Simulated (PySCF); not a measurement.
**H2CO (SMILES C=O) at CISD/STO-3G**

What is the vertical ionisation energy of H2CO at CISD/STO-3G? Input form: a Python script.

Program for the calculation: PySCF 2.14.0.

13 further runs of the same task are left out: 2 that didn't finish, 11 set aside as unsound or not needed.

**Measured values to compare with.**

From NIST CCCBDB, for the gas: vertical ionisation energy 10.88 eV.

How close the calculation comes is told below.

## Step 1: The structure to begin with

H2CO has 4 atoms, charge 0, and is taken as a singlet. As SMILES, `C=O`. Geometry: relaxed at PBE0-D4/def2-TZVP.

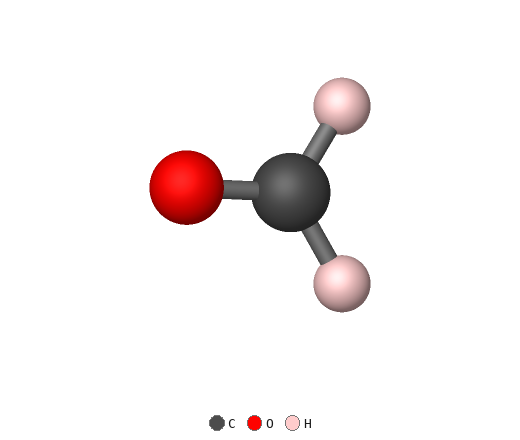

The structure, seen from a chosen angle (carbon dark grey, oxygen red, hydrogen pink).

## Step 2: The energy at CISD/STO-3G

File run.py:

```python
# C=O
from pyscf import gto, scf, ci

mol = gto.Mole()
mol.atom = '''
C     -0.002800    -0.002200    -0.003300
O      0.692000     0.544400     0.801300
H     -0.544800     0.559700    -0.790500
H     -0.144300    -1.101900    -0.007500
'''
mol.basis = 'sto-3g'
mol.verbose = 3
mol.max_memory = 1860
mol.build()

mf = scf.RHF(mol)
mf.conv_tol = 1e-10
mf.kernel()
if not mf.converged:
    mf = mf.newton().run(mf.mo_coeff, mf.mo_occ)

cisd = ci.CISD(mf, frozen=2)
cisd.kernel()
e_tot = cisd.e_tot
print('E = %.10f Eh' % e_tot)
```

Command:

```bash
$ OMP_NUM_THREADS=1 python run.py
```

The log of the run:

```text
converged SCF energy = -112.353177641695
E(RCISD) = -112.4863192430493  E_corr = -0.1331416013543469
E = -112.4863192430 Eh
```

Run time: 0.56 s. Hardware: 1 thread of Intel Xeon Platinum 8488C (Sapphire Rapids), shared host; peak memory 0.1 GiB.

## Step 3: The doublet cation

File calc.py:

```python
from pyscf import gto, scf, ci

mol = gto.M(
    atom='''
C     -0.002800    -0.002200    -0.003300
O      0.692000     0.544400     0.801300
H     -0.544800     0.559700    -0.790500
H     -0.144300    -1.101900    -0.007500
''',
    verbose=4,
    basis='sto-3g',
    charge=1,
    spin=1,
    max_memory=1860,
)

mf = scf.UHF(mol)
mf.conv_tol = 1e-10
mf.kernel()
if not mf.converged:
    mf = mf.newton().run(mf.mo_coeff, mf.mo_occ)

cisd = ci.CISD(mf, frozen=2)
cisd.kernel()
e_final = cisd.e_tot
print(f'total energy: {e_final:.8f} hartree')
```

Command:

```bash
$ OMP_NUM_THREADS=1 python calc.py
```

The log of the run:

```text
PySCF version 2.14.0

[INPUT] num. atoms = 4
[INPUT] num. electrons = 15
[INPUT] charge = 1
[INPUT] spin (= nelec alpha-beta = 2S) = 1
[INPUT] symmetry False subgroup None
[INPUT] Mole.unit = angstrom
[INPUT] Symbol           X                Y                Z      unit          X                Y                Z       unit  Magmom
[INPUT]  1 C     -0.002800000000  -0.002200000000  -0.003300000000 AA   -0.005291233149  -0.004157397474  -0.006236096211 Bohr   0.0
[INPUT]  2 O      0.692000000000   0.544400000000   0.801300000000 AA    1.307690478199   1.028766902213   1.514237543614 Bohr   0.0
[INPUT]  3 H     -0.544800000000   0.559700000000  -0.790500000000 AA   -1.029522792663   1.057679711919  -1.493828501469 Bohr   0.0
[INPUT]  4 H     -0.144300000000  -1.101900000000  -0.007500000000 AA   -0.272687479775  -2.082289216658  -0.014172945934 Bohr   0.0

nuclear repulsion = 31.4580732013033
number of shells = 8
number of NR pGTOs = 36
number of NR cGTOs = 12
basis = sto-3g
ecp = {}

******** <class 'pyscf.scf.uhf.UHF'> ********
method = UHF
initial guess = minao
damping factor = 0
level_shift factor = 0
DIIS = <class 'pyscf.scf.diis.CDIIS'>
diis_start_cycle = 1
diis_space = 8
diis_damp = 0
SCF conv_tol = 1e-10
SCF conv_tol_grad = None
SCF max_cycles = 50
direct_scf = True
direct_scf_tol = 1e-13
number electrons alpha = 8  beta = 7
Set gradient conv threshold to 1e-05
init E= -112.526489941833
[... the frontier-level lines of each cycle are left out ...]

cycle= 1 E= -111.924751814484  delta_E= 0.602  |g|= 0.423  |ddm|= 1.75
cycle= 2 E= -112.006738881696  delta_E= -0.082  |g|= 0.334  |ddm|= 0.72
cycle= 3 E= -112.066545317666  delta_E= -0.0598  |g|= 0.0694  |ddm|= 0.322
cycle= 4 E= -112.077521319455  delta_E= -0.011  |g|= 0.0272  |ddm|= 0.174
cycle= 5 E= -112.079670370381  delta_E= -0.00215  |g|= 0.0123  |ddm|= 0.0832
cycle= 6 E= -112.080173579518  delta_E= -0.000503  |g|= 0.00924  |ddm|= 0.0362
cycle= 7 E= -112.080761911605  delta_E= -0.000588  |g|= 0.00645  |ddm|= 0.0643
cycle= 8 E= -112.081026286099  delta_E= -0.000264  |g|= 0.00318  |ddm|= 0.046
cycle= 9 E= -112.081105652258  delta_E= -7.94e-05  |g|= 0.000988  |ddm|= 0.0497
cycle= 10 E= -112.081107690483  delta_E= -2.04e-06  |g|= 0.000699  |ddm|= 0.0115
cycle= 11 E= -112.08110885662  delta_E= -1.17e-06  |g|= 0.000247  |ddm|= 0.00294
cycle= 12 E= -112.08110905117  delta_E= -1.95e-07  |g|= 1.85e-05  |ddm|= 0.00174
cycle= 13 E= -112.081109051425  delta_E= -2.55e-10  |g|= 5.96e-06  |ddm|= 5.12e-05
cycle= 14 E= -112.081109051489  delta_E= -6.38e-11  |g|= 3.99e-07  |ddm|= 3.18e-05
Extra cycle  E= -112.081109051489  delta_E= -2.27e-13  |g|= 1.95e-07  |ddm|= 7.34e-07
converged SCF energy = -112.081109051489  <S^2> = 0.84293741  2S+1 = 2.0908729

******** <class 'pyscf.ci.ucisd.UCISD'> ********
CISD nocc = (np.int64(6), np.int64(5)), nmo = (10, 10)
frozen orbitals 2
max_cycle = 50
direct = 0
conv_tol = 1e-09
max_cycle = 50
max_space = 12
lindep = 0
nroots = 1
Init t2, MP2 energy = -0.0878744696211252
UCISD converged
E(UCISD) = -112.1948108801765  E_corr = -0.1137018286875015
total energy: -112.19481088 hartree
```

It took 0.6 s on 1 thread of Intel Xeon Platinum 8488C (Sapphire Rapids), shared host; peak memory 0.1 GiB.

## Step 4: Summary of results

At CISD/STO-3G, 2 core orbitals frozen:

| quantity | value |
| --- | --- |
| singlet H2CO: total energy | -112.48632 Eh |
| singlet H2CO: dipole moment (Hartree–Fock density) | 1.50 D |
| singlet H2CO: HOMO energy (Hartree–Fock orbitals) | -9.58 eV |
| singlet H2CO: LUMO energy (Hartree–Fock orbitals) | 7.91 eV |
| singlet H2CO: HOMO–LUMO gap (Hartree–Fock orbitals) | 17.49 eV |
| singlet H2CO: correlation energy (2 core orbitals frozen) | -133.1 mEh |
| doublet cation: total energy | -112.19481 Eh |
| doublet cation: HOMO energy (Hartree–Fock orbitals) (highest over α and β) | -23.51 eV |
| doublet cation: LUMO energy (Hartree–Fock orbitals) (lowest over α and β) | -5.27 eV |
| doublet cation: correlation energy (2 core orbitals frozen) | -113.7 mEh |
| doublet cation: ⟨S²⟩ of the reference determinant | 0.843 |
| vertical ionisation energy (to the doublet cation) | 7.932 eV |

**Reading.** The vertical ionisation energy comes to 7.93 eV (183 kcal/mol). The measured vertical value is 10.88 eV (NIST CCCBDB): this level is 2.95 eV (27 %) too low. In a minimal basis such a difference can be off by several eV, whatever the method. Mulliken charges (singlet H2CO) of the mean-field density run from -0.20 on O2 to +0.09 on C1; they depend strongly on the basis.
